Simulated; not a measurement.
# C₁₀H₈N₂: single points with varied inputs

Aim: run C₁₀H₈N₂ under a spread of inputs, and see what each costs and gives.

Program: an electronic-structure code, Gaussian basis. Level of theory: the settings change from run to run. These are calculated values, not measurements.

**1. The relaxed structure**

The geometry comes from an earlier relaxation with PBE0-D4 in a triple-zeta def2 set; it is a stationary point, not always the lowest conformer.

20 atoms, charge 0, spin multiplicity 1.

Atoms are counted from 1 here; the program's logs count them from 0.

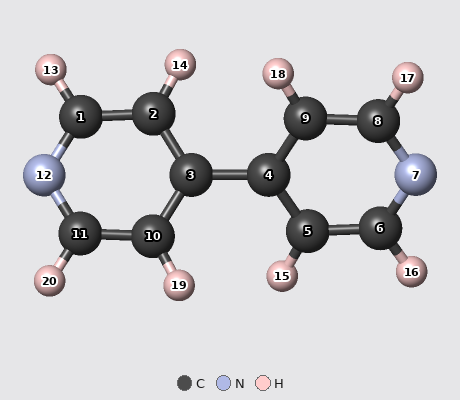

The structure; carbon dark grey, nitrogen light blue, hydrogen pink; atoms are numbered from 1 in the order of the file.

**2. B2GP-PLYP/6-31G**

Input file in.yaml:

```yaml
crystal:
  periodic: [false, false, false]
  atoms:
    - {symbol: C, position_ang: [2.059077, -2.019552, -1.031284]}
    - {symbol: C, position_ang: [0.882092, -1.608110, -0.428133]}
    - {symbol: C, position_ang: [0.618097, -0.246478, -0.314750]}
    - {symbol: C, position_ang: [-0.618105, 0.246466, 0.314746]}
    - {symbol: C, position_ang: [-1.269691, 1.382332, -0.156251]}
    - {symbol: C, position_ang: [-2.431187, 1.802806, 0.470244]}
    - {symbol: N, position_ang: [-2.973189, 1.185584, 1.514000]}
    - {symbol: C, position_ang: [-2.348484, 0.103127, 1.963648]}
    - {symbol: C, position_ang: [-1.185834, -0.403187, 1.406637]}
    - {symbol: C, position_ang: [1.573425, 0.628953, -0.822259]}
    - {symbol: C, position_ang: [2.720602, 0.113640, -1.402605]}
    - {symbol: N, position_ang: [2.973198, -1.185568, -1.513994]}
    - {symbol: H, position_ang: [2.274719, -3.079539, -1.134319]}
    - {symbol: H, position_ang: [0.168776, -2.342637, -0.073828]}
    - {symbol: H, position_ang: [-0.892429, 1.921099, -1.017229]}
    - {symbol: H, position_ang: [-2.955283, 2.683119, 0.108218]}
    - {symbol: H, position_ang: [-2.798483, -0.388771, 2.821686]}
    - {symbol: H, position_ang: [-0.715830, -1.279819, 1.836163]}
    - {symbol: H, position_ang: [1.439466, 1.701326, -0.745115]}
    - {symbol: H, position_ang: [3.479063, 0.785210, -1.795572]}
basis:
  gaussian: {orbitals: 6-31G}
hamiltonian: {xc: {name: B2GP-PLYP}}
output: {forces: true}
```

On the command line:

```console
$ dft run in.yaml --threads 4 --pin off --events-out ev --progress --plain --max-ram 66560MiB --backend cpu
```

Standard output, shortened:

```text
Functional definition: B2GP-PLYP
  name "B2GP-PLYP"
  cite "Karton, Tarnopolsky, Lamère, Schatz & Martin, J. Phys. Chem. A 112, 12868 (2008) doi:10.1021/jp801805p"
  cite "Becke, Phys. Rev. A 38, 3098 (1988) doi:10.1103/PhysRevA.38.3098"
  cite "Lee, Yang & Parr, Phys. Rev. B 37, 785 (1988) doi:10.1103/PhysRevB.37.785"
[...]
1790 factors; integrals over basis functions are off by at most 2.2e-4 eV
[...]
mean field -13439.15620917 eV, -493.8798812997 hartree, gradient 2.8e-6 eV, S^2 0.000000; 0 other end points of the search recorded, 0 dependent functions left out
12 core orbitals not correlated: weight in the atoms' cores, before any rotation towards them, 1.000 or more for the frozen orbitals, at most 0.000 for the correlated occupied ones
reference -13439.15633884 eV, -493.8798860650 hartree; 29, 29 occupied and 83, 83 virtual orbitals, 1790 factors
second order -34.69046352 eV of doubles, -0.00000000 eV of singles
[...]
Total energy: -13451.64490571 eV, -494.3388324324 hartree
Atom 0 at     2.059077    -2.019552    -1.031284 Å, force    -0.336851    -1.593336     0.213277 eV/Å
Atom 1 at     0.882092    -1.608110    -0.428133 Å, force    -0.428797    -0.502792     0.202545 eV/Å
Atom 2 at     0.618097    -0.246478    -0.314750 Å, force    -0.371719     0.148298     0.189296 eV/Å
Atom 3 at    -0.618105     0.246466     0.314746 Å, force     0.371756    -0.148251    -0.189336 eV/Å
Atom 4 at    -1.269691     1.382332    -0.156251 Å, force     0.198341     0.368504    -0.549984 eV/Å
Atom 5 at    -2.431187     1.802806     0.470244 Å, force    -0.185483     1.289061    -1.000804 eV/Å
Atom 6 at    -2.973189     1.185584     1.514000 Å, force    -1.015719     0.405074     0.517240 eV/Å
Atom 7 at    -2.348484     0.103127     1.963648 Å, force    -0.082316    -1.182436     1.137101 eV/Å
Atom 8 at    -1.185834    -0.403187     1.406637 Å, force     0.269057    -0.554857     0.312016 eV/Å
Atom 9 at     1.573425     0.628953    -0.822259 Å, force    -0.038719     0.689111     0.035469 eV/Å
Atom 10 at     2.720602     0.113640    -1.402605 Å, force     0.604745     1.486622    -0.349546 eV/Å
Atom 11 at     2.973198    -1.185568    -1.513994 Å, force     1.015702    -0.405071    -0.517246 eV/Å
Atom 12 at     2.274719    -3.079539    -1.134319 Å, force    -0.009466     0.086791     0.005098 eV/Å
Atom 13 at     0.168776    -2.342637    -0.073828 Å, force     0.006746    -0.020676    -0.013412 eV/Å
Atom 14 at    -0.892429     1.921099    -1.017229 Å, force    -0.020875     0.012477    -0.007908 eV/Å
Atom 15 at    -2.955283     2.683119     0.108218 Å, force     0.036486    -0.071049     0.035640 eV/Å
Atom 16 at    -2.798483    -0.388771     2.821686 Å, force     0.029349     0.044857    -0.069136 eV/Å
Atom 17 at    -0.715830    -1.279819     1.836163 Å, force    -0.009894    -0.000194     0.023585 eV/Å
Atom 18 at     1.439466     1.701326    -0.745115 Å, force     0.024053     0.008434    -0.002274 eV/Å
Atom 19 at     3.479063     0.785210    -1.795572 Å, force    -0.056396    -0.060568     0.028378 eV/Å
Dipole moment:    -0.000004    -0.000006    -0.000001 e Å
```

Wall time 10 s (4 threads of AMD EPYC 7R13, shared host); peak memory 1.1 GiB.

Largest force 1.643 eV/Å, dipole 0.00 D.

**3. BHLYP/def2-mTZVPP**

Options: D3(BJ) dispersion, high accuracy, the search for lower states set to off.

Changes to in.yaml since step 2:

```diff
@@ -24,4 +24,5 @@
 basis:
-  gaussian: {orbitals: 6-31G}
-hamiltonian: {xc: {name: B2GP-PLYP}}
-output: {forces: true}
+  gaussian: {orbitals: def2-mTZVPP}
+hamiltonian: {xc: {name: BHLYP}, dispersion: d3bj}
+accuracy: high
+scf: {lower_state_search: off}
```

On the command line:

```console
$ dft run in.yaml --threads 4 --pin off --events-out ev --progress --plain --max-ram 66560MiB --backend cuda --devices 0, --max-vram 37GiB
```

Standard output, shortened:

```text
Functional definition: BHLYP
  name "BHLYP"
  cite "Becke, J. Chem. Phys. 98, 1372 (1993) doi:10.1063/1.464304"
  cite "Becke, Phys. Rev. A 38, 3098 (1988) doi:10.1103/PhysRevA.38.3098"
  cite "Lee, Yang & Parr, Phys. Rev. B 37, 785 (1988) doi:10.1103/PhysRevB.37.785"
[...]
6057 factors; integrals over basis functions are off by at most 1.3e-7 eV
[...]
mean field -13475.82787543 eV, -495.2275401778 hartree, gradient 3.8e-8 eV, S^2 0.000000; 0 other end points of the search recorded, 0 dependent functions left out
reference -13475.82791289 eV, -495.2275415543 hartree; 41, 41 occupied and 237, 237 virtual orbitals, 6057 factors
Total energy: -13476.70398357 eV, -495.2597365582 hartree
Checks for a lower state left out: stability, starts, cluster_reference, orbital_swaps, neighbouring_geometries, increment
```

Run time: 9.5 s. Hardware: 1 × H100 (card shared with other runs) with 4 threads of AMD EPYC 7R13, shared host; peak host memory 1.4 GiB.

**4. B97/def2-mTZVP**

Options: charge +1, multiplicity 2.

Changes to in.yaml since step 3:

```diff
@@ -24,5 +24,6 @@
 basis:
-  gaussian: {orbitals: def2-mTZVPP}
-hamiltonian: {xc: {name: BHLYP}, dispersion: d3bj}
-accuracy: high
-scf: {lower_state_search: off}
+  gaussian: {orbitals: def2-mTZVP}
+total_charge: 1
+magnetization: {spin_polarized: true, initial_magnetization: 1}
+hamiltonian: {xc: {name: B97}}
+output: {forces: true}
```

On the command line:

```console
$ dft run in.yaml --threads 4 --pin off --events-out ev --progress --plain --max-ram 66560MiB --backend cpu
```

Standard output, shortened:

```text
Functional definition: B97
  name "B97"
  cite "Becke, J. Chem. Phys. 107, 8554 (1997) doi:10.1063/1.475007"
[...]
      + integral(e_c_pw_opposite_spin*poly(b97_u_opposite, cos0, cos1, cos2))
2348 factors; integrals over basis functions are off by at most 1.1e-3 eV
[...]
mean field -13470.07453413 eV, -495.0161087849 hartree, gradient 4.8e-6 eV, S^2 0.755603; 10 other end points of the search recorded, 0 dependent functions left out
[...]
reference -13470.07456740 eV, -495.0161100074 hartree; 41, 40 occupied and 211, 212 virtual orbitals, 2348 factors
Total energy: -13470.07456740 eV, -495.0161100074 hartree
Atom 0 at     2.059077    -2.019552    -1.031284 Å, force     0.860481    -1.288565    -0.562446 eV/Å
Atom 1 at     0.882092    -1.608110    -0.428133 Å, force    -0.523309     0.140475     0.057996 eV/Å
[...]
Atom 10 at     2.720602     0.113640    -1.402605 Å, force     1.481402     0.354860    -0.630013 eV/Å
Atom 11 at     2.973198    -1.185568    -1.513994 Å, force    -1.619113     0.645539     0.824487 eV/Å
Atom 12 at     2.274719    -3.079539    -1.134319 Å, force     0.010112    -0.079337     0.119273 eV/Å
Atom 13 at     0.168776    -2.342637    -0.073828 Å, force     0.150555    -0.164489    -0.056845 eV/Å
Atom 14 at    -0.892429     1.921099    -1.017229 Å, force    -0.167702     0.154527     0.030977 eV/Å
Atom 15 at    -2.955283     2.683119     0.108218 Å, force     0.069488     0.125712     0.000736 eV/Å
Atom 16 at    -2.798483    -0.388771     2.821686 Å, force    -0.042687    -0.136337    -0.014351 eV/Å
Atom 17 at    -0.715830    -1.279819     1.836163 Å, force    -0.177918    -0.016710     0.145012 eV/Å
Atom 18 at     1.439466     1.701326    -0.745115 Å, force     0.195094     0.026701    -0.119147 eV/Å
Atom 19 at     3.479063     0.785210    -1.795572 Å, force    -0.036937     0.089994    -0.105680 eV/Å
Dipole moment:    -0.000002    -0.000006     0.000003 e Å
```

Wall time 1.7 min (4 threads of AMD EPYC 7R13, shared host); peak memory 1.6 GiB.

Largest force 1.928 eV/Å, ⟨S²⟩ 0.756.

**5. r2SCANh/def2-mTZVPP**

Options: charge +1, multiplicity 2, a point charge of 2.00 e beside it, high accuracy.

Changes to in.yaml since step 4:

```diff
@@ -24,6 +24,7 @@
 basis:
-  gaussian: {orbitals: def2-mTZVP}
+  gaussian: {orbitals: def2-mTZVPP, point_charges: [{charge: 2.00, position_ang: [6.361, -0.177, 0.483]}]}
 total_charge: 1
 magnetization: {spin_polarized: true, initial_magnetization: 1}
-hamiltonian: {xc: {name: B97}}
+hamiltonian: {xc: {name: r2SCANh}}
+accuracy: high
 output: {forces: true}
```

On the command line:

```console
$ dft run in.yaml --threads 4 --pin off --events-out ev --progress --plain --max-ram 66560MiB --backend cuda --devices 0, --max-vram 37GiB
```

Standard output, shortened:

```text
Functional definition: r2SCANh
  name "r2SCANh"
  cite "Bursch, Neugebauer, Ehlert & Grimme, J. Chem. Phys. 156, 134105 (2022) doi:10.1063/5.0086040"
  cite "Furness, Kaplan, Ning, Perdew & Sun, J. Phys. Chem. Lett. 11, 8208 (2020) doi:10.1021/acs.jpclett.0c02405"
  cite "Furness, Kaplan, Ning, Perdew & Sun, J. Phys. Chem. Lett. 11, 9248 (2020) doi:10.1021/acs.jpclett.0c03077"
  parent r2scan
[...]
6057 factors; integrals over basis functions are off by at most 1.3e-7 eV
[...]
mean field -13463.34305757 eV, -494.7687315839 hartree, gradient 8.5e-8 eV, S^2 0.763849; 8 other end points of the search recorded, 0 dependent functions left out
[...]
reference -13463.34306031 eV, -494.7687316846 hartree; 41, 40 occupied and 237, 238 virtual orbitals, 6057 factors
Total energy: -13463.34306031 eV, -494.7687316846 hartree
[...]
Atom 10 at     2.720602     0.113640    -1.402605 Å, force     0.023010     0.335843     0.206239 eV/Å
Atom 11 at     2.973198    -1.185568    -1.513994 Å, force     0.651418     0.009683     0.339277 eV/Å
Atom 12 at     2.274719    -3.079539    -1.134319 Å, force    -0.054453     0.051075    -0.009344 eV/Å
Atom 13 at     0.168776    -2.342637    -0.073828 Å, force     0.053504    -0.069287    -0.077777 eV/Å
Atom 14 at    -0.892429     1.921099    -1.017229 Å, force    -0.333640     0.182896     0.037679 eV/Å
Atom 15 at    -2.955283     2.683119     0.108218 Å, force    -0.016888     0.075382    -0.105587 eV/Å
Atom 16 at    -2.798483    -0.388771     2.821686 Å, force     0.009077    -0.088587     0.077879 eV/Å
Atom 17 at    -0.715830    -1.279819     1.836163 Å, force    -0.309365     0.030046     0.224663 eV/Å
Atom 18 at     1.439466     1.701326    -0.745115 Å, force     0.032085     0.015212    -0.061020 eV/Å
Atom 19 at     3.479063     0.785210    -1.795572 Å, force    -0.106595     0.131596    -0.220410 eV/Å
Dipole moment:    -2.657871     0.683102     0.939991 e Å
```

It took 22 s on 1 × H100 (card shared with other runs) with 4 threads of AMD EPYC 7R13, shared host; peak host memory 1.8 GiB.

Largest force 4.789 eV/Å, ⟨S²⟩ 0.764.

**6. B2PLYP/def2-TZVPD**

Set apart from the defaults: multiplicity 3, density fitting with def2-universal-jkfit, high accuracy, the search for lower states set to off.

Changes to in.yaml since step 5:

```diff
@@ -24,7 +24,7 @@
 basis:
-  gaussian: {orbitals: def2-mTZVPP, point_charges: [{charge: 2.00, position_ang: [6.361, -0.177, 0.483]}]}
-total_charge: 1
-magnetization: {spin_polarized: true, initial_magnetization: 1}
-hamiltonian: {xc: {name: r2SCANh}}
+  gaussian: {orbitals: def2-TZVPD, fitting: {mean_field: def2-universal-jkfit}}
+magnetization: {spin_polarized: true, initial_magnetization: 2}
+hamiltonian: {xc: {name: B2PLYP}}
 accuracy: high
+scf: {lower_state_search: off}
 output: {forces: true}
```

Same command.

Standard output, shortened:

```text
Functional definition: B2PLYP
  name "B2PLYP"
  cite "Grimme, J. Chem. Phys. 124, 034108 (2006) doi:10.1063/1.2148954"
  cite "Becke, Phys. Rev. A 38, 3098 (1988) doi:10.1103/PhysRevA.38.3098"
  cite "Lee, Yang & Parr, Phys. Rev. B 37, 785 (1988) doi:10.1103/PhysRevB.37.785"
[...]
1048 factors; integrals over basis functions are off by at most 4.0e-1 eV
[...]
mean field -13451.94389333 eV, -494.3498200249 hartree, gradient 1.7e-8 eV, S^2 2.142229; 0 other end points of the search recorded, 0 dependent functions left out
12 core orbitals not correlated: weight in the atoms' cores, before any rotation towards them, 1.000 or more for the frozen orbitals, at most 0.000 for the correlated occupied ones
reference -13451.94393178 eV, -494.3498214377 hartree; 30, 28 occupied and 474, 476 virtual orbitals, 1048 factors
second order -62.64141482 eV of doubles, -0.00000000 eV of singles
[...]
Atom 11 at     2.973198    -1.185568    -1.513994 Å, force     0.554663    -0.317011    -0.226293 eV/Å
Atom 12 at     2.274719    -3.079539    -1.134319 Å, force    -0.036731     0.064968    -0.007468 eV/Å
Atom 13 at     0.168776    -2.342637    -0.073828 Å, force     0.077539    -0.015906     0.009294 eV/Å
Atom 14 at    -0.892429     1.921099    -1.017229 Å, force    -0.062205    -0.023652     0.082798 eV/Å
Atom 15 at    -2.955283     2.683119     0.108218 Å, force     0.045311    -0.129274    -0.062697 eV/Å
Atom 16 at    -2.798483    -0.388771     2.821686 Å, force     0.068324     0.026680    -0.065895 eV/Å
Atom 17 at    -0.715830    -1.279819     1.836163 Å, force    -0.080766     0.048944     0.021452 eV/Å
Atom 18 at     1.439466     1.701326    -0.745115 Å, force     0.034624    -0.062782     0.003427 eV/Å
Atom 19 at     3.479063     0.785210    -1.795572 Å, force    -0.046299    -0.032380     0.054197 eV/Å
Dipole moment:    -0.159790    -0.027968     0.161784 e Å
Checks for a lower state left out: starts, cluster_reference, orbital_swaps, neighbouring_geometries, increment
```

It took 49 s on 1 × H100 (card shared with other runs) with 4 threads of AMD EPYC 7R13, shared host; peak host memory 2.8 GiB.

Largest force 5.501 eV/Å, dipole 1.10 D, ⟨S²⟩ 2.142. The spin excess of 0.14 shows a contaminated determinant.

(Continued in part 2 of 2.)
